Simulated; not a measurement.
**Preparing Li6MgBr8 (Fm-3m) as a host crystal**

Aim: the runs on the perfect crystal Li6MgBr8 (Fm-3m) that a defect calculation needs first.

Program: an electronic-structure code. Level of theory: plane-wave PAW DFT, r2SCAN; relaxation of the host's cell and atoms, in the first sound run; inputs show where later runs differ. Results are calculated unless marked as measured.

## Step 1: The structure

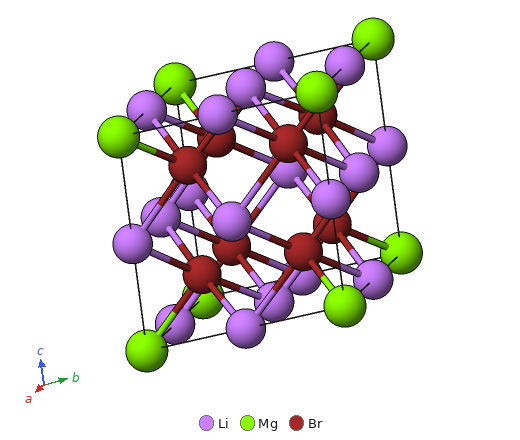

The starting structure, seen slightly off an axis (lithium purple, magnesium green, bromine red). Bonds to atoms that aren't drawn are left out. Some periodic images of atoms are drawn too.

## Step 2: Host cell relaxation

Lattice and positions are set free, within the symmetry that the program keeps.

Input file cell/input.yaml:

```yaml
crystal:
  lattice:
    - [0.0, 5.4592146, 5.4592146]
    - [5.4592146, 0.0, 5.4592146]
    - [5.4592146, 5.4592146, 0.0]
  atoms:
    - { symbol: Li, position: [0.0, 0.5, 0.0] }
    - { symbol: Li, position: [0.5, 0.0, 0.0] }
    - { symbol: Li, position: [0.0, 0.5, 0.5] }
    - { symbol: Li, position: [0.5, 0.0, 0.5] }
    - { symbol: Li, position: [0.0, 0.0, 0.5] }
    - { symbol: Li, position: [0.5, 0.5, 0.0] }
    - { symbol: Mg, position: [0.0, 0.0, 0.0] }
    - { symbol: Br, position: [0.25, 0.25, 0.25] }
    - { symbol: Br, position: [0.75, 0.75, 0.75] }
    - { symbol: Br, position: [0.2444729, 0.7555271, 0.2444729] }
    - { symbol: Br, position: [0.2444729, 0.7555271, 0.7555271] }
    - { symbol: Br, position: [0.7555271, 0.2444729, 0.2444729] }
    - { symbol: Br, position: [0.7555271, 0.7555271, 0.2444729] }
    - { symbol: Br, position: [0.2444729, 0.2444729, 0.7555271] }
    - { symbol: Br, position: [0.7555271, 0.2444729, 0.7555271] }
basis:
  ecutwfc: 500
  xc_grid: 2
hamiltonian:
  xc: r2scan
kpoints:
  mp_grid: { grid: [5, 5, 5] }
scf:
  occupations: { method: fixed }
  max_iter: 100
relax:
  f_tol: 0.005
  max_steps: 60
  cell: {}
output:
  forces: true
  stress: true
checkpoint:
  write: "../cell.run"
  compress: false
  write_wavefunctions: false
  write_every: 100000
```

Command:

```
$ dft run input.yaml --threads 4 --pin off --max-ram 7536MiB --backend cpu --events-out ev --progress --plain --runs-dir out
```

Numbers of over 12 decimals in the logs are rounded to 6 here.

The log of the run:

```text
[... repeated set-up lines and file paths are left out, and long positions are rounded to six places ...]
Engine: dft, x86_64-unknown-linux-gnu
Pseudopotentials: kind: paw
Pseudopotential: Li, paw, valence charge 3, recommended cutoff 500 eV (meta_gga), Li.paw
Pseudopotential: Mg, paw, valence charge 10, recommended cutoff 500 eV (meta_gga), Mg.paw
Pseudopotential: Br, paw, valence charge 7, recommended cutoff 500 eV (meta_gga), Br.paw
Functional definition: r2SCAN
  parameter k0 = 0.174
  parameter k1 = 0.065
  parameter a1 = 4.9479
  exchange = r2scan_x(k0 = k0, k1 = k1, a1 = a1)
  correlation = r2scan_c
Crystal: 15 atoms, lattice volume = 325.402 Å³
Basis set: ecut = 500 eV, 8363 PW (Γ), exchange–correlation on 120×120×120 points (8 copies of the dense FFT grid, shifted against one another)
Bands: 57, of which v1, the nominal top of the filled ones, is band 42 counted from 1 (41 counted from 0)
Symmetry: 48 space group operations
Space group: Fm-3m (ITA 225), of the structure as read, at distance tolerance 6.9e-5 Å
k-points: 10 of 125
Non-local potential: Li, projectors of the file, l = 0: 3, l = 1: 2, l = 2: 1
Non-local potential: Mg, projectors of the file, l = 0: 3, l = 1: 2, l = 2: 1
Non-local potential: Br, projectors of the file, l = 0: 2, l = 1: 2, l = 2: 2
PAW form: soft (Blöchl's): semilocal exchange-correlation on the pseudo side does not see the compensation charge
PAW frozen core: Mg, regenerated for the run's functional (the file was generated under x = pbe(κ = 0.804, μ = 0.219515), c = pbe(β = 0.066725))
PAW frozen core: Br, regenerated for the run's functional (the file was generated under x = pbe(κ = 0.804, μ = 0.219515), c = pbe(β = 0.066725))
PAW one-centre angular grid: Li, 302 points (default); XC on 327 of its mesh's 2665 points in the sphere
PAW one-centre angular grid: Mg, 302 points (default); XC on 224 Gauss nodes
PAW one-centre angular grid: Br, 302 points (default); XC on 160 Gauss nodes
Initial density: superposition of atomic densities (neutral atoms: chi_scale 0, normalization atom), corrected by the library's trained network
Initial wavefunctions: pseudopotential atomic-orbital guess
Functional: x = r2scan, c = r2scan; τ floored in thin density (d = 2e-4 eV/Å³)
SCF iter   1: F=—  HF=-25525.916822 eV  |F-HF|=—  |Δ(HF+E_count)|=         —  Δρ=3.09e-3  dr2=3.52e-2  dr2_τ=2.50e-2  ethr=1.77e-3  ⟨swp⟩=5.6  Hψ=2037  notcnv=0  defer=109
preconditioner: auto → Resta (q_TF=auto, 2.177 Å⁻¹)  ε∞=2.6  [insulator: Δε(μ)=5.596 eV  Ē_g=12.843 eV  n_scr=58 (ndim 8)  ℏωp=16.5 eV  f_vac=0.008  ε∞_Penn≈2.6]
SCF iter   2: F=—  HF=-25526.068756 eV  |F-HF|=—  |Δ(HF+E_count)|=   1.52e-1  Δρ=1.59e-3  dr2=9.95e-3  dr2_τ=2.47e-4  ethr=4.19e-5  ⟨swp⟩=3.2  Hψ=1127  notcnv=0  defer=130
SCF iter   3: F=—  HF=-25526.069840 eV  |F-HF|=—  |Δ(HF+E_count)|=   1.08e-3  Δρ=2.95e-4  dr2=2.89e-4  dr2_τ=1.78e-5  ethr=1.18e-5  ⟨swp⟩=3.0  Hψ=940  notcnv=0  defer=60
automatic band count: iteration 3 solves 50 bands in place of 57: the levels show a gap, and the empty bands left out lie too high to hold charge; the band table lists the bands solved (type scf.n_extra_bands for more)
SCF iter   4: F=—  HF=-25526.069964 eV  |F-HF|=—  |Δ(HF+E_count)|=   1.24e-4  Δρ=6.24e-5  dr2=1.45e-5  dr2_τ=4.89e-7  ethr=3.44e-7  ⟨swp⟩=2.0  Hψ=738  notcnv=0  defer=60
SCF iter   5: F=—  HF=-25526.070172 eV  |F-HF|=—  |Δ(HF+E_count)|=   2.08e-4  Δρ=1.06e-5  dr2=6.74e-7  dr2_τ=3.88e-8  ethr=1.72e-8  ⟨swp⟩=2.0  Hψ=739  notcnv=0  defer=25
SCF iter   6: F=-25526.070172 eV  HF=-25526.070172 eV  |F-HF|=5.58e-9  |Δ(HF+E_count)|=   5.49e-9  Δρ=2.64e-6  dr2=3.30e-8  dr2_τ=8.45e-10  ethr=1.19e-10  ⟨swp⟩=5.0  Hψ=2017  notcnv=0
SCF 1 converged in 6 iterations: F = -25526.070172 eV  dr2 = 3.30e-8
  greatest PAW one-centre occupation: 1.000 electrons in one spin orbital (limit 2), on the Mg atom at site 6 (counted from 0), in its partial waves of l = 0
relax step   1: F+E_penalty+E_count = -25526.07017231 eV  Δ(F+E_penalty+E_count) = +0.000e0 eV  max|allowed force component| = 1.975e-2 eV/Å  Δτ_max = 0.0000 Å  P = +0.397 GPa  Ω = 325.402 Å³  (6 SCF iters, dr2 threshold 1.00e-7 eV, accepted)
[... the SCF cycles and remarks between the steps are left out from here to the last step ...]
relax step   2: F+E_penalty+E_count = -25526.07356989 eV  Δ(F+E_penalty+E_count) = -3.398e-3 eV  max|allowed force component| = 5.236e-2 eV/Å  Δτ_max = 0.0255 Å  P = -0.102 GPa  Ω = 333.425 Å³  energy of the carried Pulay correction = -1.071e-3 eV  (6 SCF iters, dr2 threshold 3.94e-7 eV, accepted)
relax step   3: F+E_penalty+E_count = -25526.07679955 eV  Δ(F+E_penalty+E_count) = -3.230e-3 eV  max|allowed force component| = 2.528e-3 eV/Å  Δτ_max = 0.0125 Å  P = -0.000 GPa  Ω = 330.903 Å³  energy of the carried Pulay correction = -7.371e-4 eV  (5 SCF iters, dr2 threshold 1.71e-7 eV, accepted)
Initial wavefunctions: pseudopotential atomic-orbital guess (no wavefunctions were taken with the density)
iter 1 solved again at ethr=5.14e-7 eV; its pass at ethr=3.10e-3 eV (dr2=4.32e-4 eV) is discarded
SCF iter   1: F=—  HF=-25526.077236 eV  |F-HF|=—  |Δ(HF+E_count)|=         —  Δρ=4.23e-5  dr2=3.80e-7  dr2_τ=2.35e-7  ethr=5.14e-7  ⟨swp⟩=3.6  Hψ=3437  notcnv=0  defer=130
eigensolver tolerance schedule: the retry pair's looser diagonalisation over-reported the residual by 1135.60 of it (diagonalisation noise at 0.23 of the residual, at the tolerance the schedule requests for it); [...]
SCF iter   2: F=—  HF=-25526.077503 eV  |F-HF|=—  |Δ(HF+E_count)|=   2.67e-4  Δρ=2.14e-5  dr2=7.72e-8  dr2_τ=5.77e-7  ethr=4.53e-10  ⟨swp⟩=3.0  Hψ=1067  notcnv=0  defer=128
SCF iter   3: F=—  HF=-25526.077510 eV  |F-HF|=—  |Δ(HF+E_count)|=   7.17e-6  Δρ=4.15e-6  dr2=1.16e-8  dr2_τ=2.09e-8  ethr=9.19e-11  ⟨swp⟩=2.0  Hψ=910  notcnv=0  defer=129
SCF iter   4: F=—  HF=-25526.077511 eV  |F-HF|=—  |Δ(HF+E_count)|=   2.61e-7  Δρ=9.22e-7  dr2=1.35e-9  dr2_τ=9.04e-10  ethr=1.38e-11  ⟨swp⟩=2.0  Hψ=820  notcnv=0  defer=129
SCF iter   5: F=-25526.077511 eV  HF=-25526.077511 eV  |F-HF|=2.22e-10  |Δ(HF+E_count)|=   1.10e-8  Δρ=1.27e-7  dr2=2.90e-11  dr2_τ=1.93e-11  ethr=1.00e-12  ⟨swp⟩=3.1  Hψ=2122  notcnv=0
SCF 4 converged in 5 iterations: F = -25526.077511 eV  dr2 = 2.90e-11
relax step   4: F+E_penalty+E_count = -25526.07751075 eV  Δ(F+E_penalty+E_count) = -7.112e-4 eV  max|allowed force component| = 2.426e-3 eV/Å  Δτ_max = 0.0000 Å  P = +0.000 GPa  Ω = 330.903 Å³  stress off target by 6.51e-5 GPa  SCF on the basis re-selected at this cell (its energy is not comparable with the rows above)  (5 SCF iters)
basis re-selected at this cell: Δ(F+E_penalty+E_count) = -7.112e-4 eV, ΔP = +0.000 GPa vs the last step (what re-selecting the basis moved, of the pressure what is left beyond the Pulay correction that the steps carried, after the strain that the cell walked [...]
SCF converged after 5 iterations
Free energy (F): -25526.077511 eV
Harris-Foulkes:  -25526.077511 eV  (|F-HF|=2.22e-10)
Internal energy: -25526.077511 eV  (E = F + TS)
E sigma→0 (E₀):  -25526.077511 eV
Fermi energy:    1.754917 eV
--- Per-component energies (eV) ---
  E_band       = -1087.050406
  E_kinetic    = 1284.928763
  E_local      = -4366.531105  (includes V_loc(G=0)·N_el)
  E_nonlocal   = 456.135943
  E_hartree    = 1382.249238
  E_xc         = -2103.799257
  E_vxc        = -1055.251124  (∫ρ·V_xc dr)
  E_paw        = -18589.063559  (= ΣΔE_a)
  E_vpaw       = -225.252933  (= ΣTr[D̂ρ^β])
  E_aug_tail   = -0.000571  (compensation charges beyond the density's cutoff)
  E_vtau       = 54.422182  (kinetic-family band-sum trace: ∫τ·v_τ [+ j·A + Jᵃ·Aᵃ] dr)
  E_ewald      = -3588.705204
  E_core_change = -1.291758  (= ΣΔE_core)
  E_smearing   = -0.000000  (= −TS)
  E_closure    = 0.000000  (closes the sum)
  Σ components = -25526.077511   (vs F -25526.077511, Δ=0.00e0)
--- Forces (eV/Å), atoms counted from 1 ---
  atom   1  Li     0.00000000    -0.00000000    -0.00000000
  atom   2  Li     0.00000000     0.00000000     0.00000000
  atom   3  Li     0.00000000     0.00000000    -0.00000000
  atom   4  Li     0.00000000    -0.00000000    -0.00000000
  atom   5  Li     0.00000000    -0.00000000     0.00000000
  atom   6  Li     0.00000000    -0.00000000    -0.00000000
  atom   7  Mg    -0.00000000     0.00000000     0.00000000
  atom   8  Br    -0.00000000     0.00000000     0.00000000
  atom   9  Br     0.00000000    -0.00000000    -0.00000000
  atom  10  Br    -0.00000000     0.00242639    -0.00000000
  atom  11  Br    -0.00242639     0.00000000     0.00000000
  atom  12  Br     0.00242639    -0.00000000    -0.00000000
  atom  13  Br    -0.00000000     0.00000000    -0.00242639
  atom  14  Br     0.00000000     0.00000000     0.00242639
  atom  15  Br     0.00000000    -0.00242639     0.00000000
  max |Σ_I F_I| component: 1.59e-18 eV/Å
--- Stress (GPa, compression-positive) ---
        0.000065      -0.000000      -0.000000
        0.000000       0.000065       0.000000
       -0.000000      -0.000000       0.000065
  P = ⅓ Tr σ = 0.0001 GPa (0.001 kbar)
--- Relaxed structure (3 steps of the walk, 3 accepted, 1 SCFs on fresh bases) ---
  F+E_penalty+E_count = -25526.07751075 eV   max|allowed force component| = 2.426e-3 eV/Å   (the final SCF, on the basis selected at the relaxed cell)
  cell:  # Å, volume = 330.9032 Å³
    - [0, 5.489806, 5.489806]
    - [5.489806, 0, 5.489806]
    - [5.489806, 5.489806, 0]
  atoms:
    - { symbol: Li, position: [0.0, 0.5, 0.0] }
    - { symbol: Li, position: [0.5, 0.0, 0.0] }
    - { symbol: Li, position: [0.0, 0.5, 0.5] }
    - { symbol: Li, position: [0.5, 0.0, 0.5] }
    - { symbol: Li, position: [0, 0, 0.5] }
    - { symbol: Li, position: [0.5, 0.5, 0.0] }
    - { symbol: Mg, position: [0, 0, 0] }
    - { symbol: Br, position: [0.25, 0.25, 0.25] }
    - { symbol: Br, position: [0.75, 0.75, 0.75] }
    - { symbol: Br, position: [0.243288, 0.756712, 0.243288] }
    - { symbol: Br, position: [0.243288, 0.756712, 0.756712] }
    - { symbol: Br, position: [0.756712, 0.243288, 0.243288] }
    - { symbol: Br, position: [0.756712, 0.756712, 0.243288] }
    - { symbol: Br, position: [0.243288, 0.243288, 0.756712] }
    - { symbol: Br, position: [0.756712, 0.243288, 0.756712] }
```

The job ended after 7.8 s (4 threads of AMD EPYC 9R45, shared host; peak memory 1.2 GiB; 29 s of CPU time).

The steps of the relaxation:

```csv
step,energy less that of the first step (eV),largest force component (eV/Å),pressure (GPa),volume (Å³)
1,0.0000,0.0197,0.40,325.40
2,-0.0034,0.0524,-0.10,333.42
3,-0.0066,0.0025,0.00,330.90
4*,-0.0073,0.0024,0.00,330.90
```

Relaxation steps marked * repeat the geometry before them on a plane-wave basis chosen anew for their cell, so energy and pressure can jump there.

The run keeps the 48 symmetry operations that it works with, so distortions that break them were not tested.

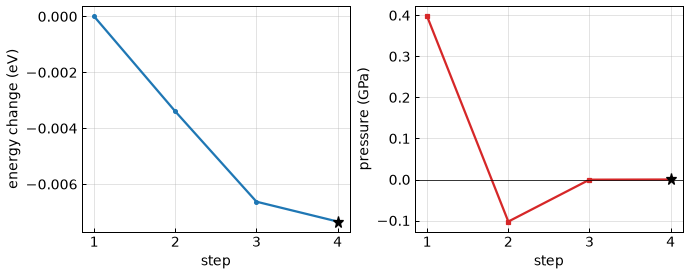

Energy and pressure along the relaxation. Stars mark steps on a basis chosen anew.

| conventional cell, symmetrised | before | after | change |
| --- | --- | --- | --- |
| a (Å) | 10.918 | 10.980 | +0.6 % |
| b (Å) | 10.918 | 10.980 | +0.6 % |
| c (Å) | 10.918 | 10.980 | +0.6 % |
| volume (Å³/atom) | 21.69 | 22.06 | +1.7 % |

The atoms that moved most (Å, as changes of fractional coordinates times the final cell):

```csv
atom,dx,dy,dz,length
Br12,-0.013,0.000,0.000,0.013
Br10,0.000,-0.013,0.000,0.013
Br14,0.000,0.000,-0.013,0.013
Br11,0.013,0.000,0.000,0.013
Br13,0.000,0.000,0.013,0.013
Br15,0.000,0.013,0.000,0.013
```

This step gave:

```
pressure : 6.51e-5 GPa
```

The relaxation ends with a largest force component of 0.0024 eV/Å and a pressure of 0.00 GPa.

## Step 3: Primitive cell on a dense mesh

A dense mesh gives the host's converged energy, against which the supercell's sampling is tested.

This step: plane-wave PAW DFT, r2SCAN; single point of the host's primitive cell on a dense mesh.

Input file dense/input.yaml:

```yaml
crystal:
  lattice:
    - [0.0, 5.4898061706, 5.4898061706]
    - [5.4898061706, 0.0, 5.4898061706]
    - [5.4898061706, 5.4898061706, 0.0]
  atoms:
    - { symbol: Li, position: [0.0, 0.5, 0.0] }
    - { symbol: Li, position: [0.5, 0.0, 0.0] }
    - { symbol: Li, position: [0.0, 0.5, 0.5] }
    - { symbol: Li, position: [0.5, 0.0, 0.5] }
    - { symbol: Li, position: [0.0, 0.0, 0.5] }
    - { symbol: Li, position: [0.5, 0.5, 0.0] }
    - { symbol: Mg, position: [0.0, 0.0, 0.0] }
    - { symbol: Br, position: [0.25, 0.25, 0.25] }
    - { symbol: Br, position: [0.75, 0.75, 0.75] }
    - { symbol: Br, position: [0.2432883482, 0.7567116518, 0.2432883482] }
    - { symbol: Br, position: [0.2432883482, 0.7567116518, 0.7567116518] }
    - { symbol: Br, position: [0.7567116518, 0.2432883482, 0.2432883482] }
    - { symbol: Br, position: [0.7567116518, 0.7567116518, 0.2432883482] }
    - { symbol: Br, position: [0.2432883482, 0.2432883482, 0.7567116518] }
    - { symbol: Br, position: [0.7567116518, 0.2432883482, 0.7567116518] }
basis:
  ecutwfc: 500
  xc_grid: 2
hamiltonian:
  xc: r2scan
kpoints:
  mp_grid: { grid: [5, 5, 5] }
scf:
  occupations: { method: fermi_dirac, width: 0.01 }
  max_iter: 80
```

The log of the run:

```text
[...]
Crystal: 15 atoms, lattice volume = 330.903 Å³
Basis set: ecut = 500 eV, 8393 PW (Γ), exchange–correlation on 120×120×120 points (8 copies of the dense FFT grid, shifted against one another)
Bands: 57, of which v1, the nominal top of the filled ones, is band 42 counted from 1 (41 counted from 0)
Symmetry: 48 space group operations
[...]
k-points: 10 of 125
[...]
SCF iter   1: F=—  HF=-25525.928653 eV  |F-HF|=—  |Δ(HF+E_count)|=         —  Δρ=3.09e-3  dr2=3.65e-2  dr2_τ=2.42e-2  ethr=1.77e-3  ⟨swp⟩=10.1  Hψ=3077  notcnv=0  defer=25
[...]
SCF iter   6: F=-25526.077511 eV  HF=-25526.077511 eV  |F-HF|=8.81e-9  |Δ(HF+E_count)|=   2.22e-8  Δρ=2.69e-6  dr2=3.84e-8  dr2_τ=8.66e-10  ethr=3.94e-10  ⟨swp⟩=2.9  Hψ=1019  notcnv=0
SCF 1 converged in 6 iterations: F = -25526.077511 eV  dr2 = 3.84e-8
[...]
SCF converged after 6 iterations
Free energy (F): -25526.077511 eV
[...]
Internal energy: -25526.077511 eV  (E = F + TS)
E sigma→0 (E₀):  -25526.077511 eV
Fermi energy:    4.552022 eV
[...]
```

It took 1.8 s on 4 threads; peak memory 1.2 GiB; 6.7 s of CPU time.

Reading the cycles: dr2 is the Hartree energy of the density residual (eV), the measure of convergence; HF is the Harris–Foulkes estimate of the energy, which meets the free energy F at convergence.

[end of part 1 of 3]

[Logs are printed without paths, hosts, clocks, repeated set-up lines and the standing remarks that a program may print on its own settings, such as how far it seeks lower states.]

[Hosts, paths, dates, database ids (printed as entryN), source tags and the programs' standing remarks are cut or masked in the printed files.]

[Runs of the host that timed out are not shown.]

[For some hosts the program warned that the k-mesh of the response run may be too coarse for force constants and the static dielectric constant; such warnings are not always shown.]
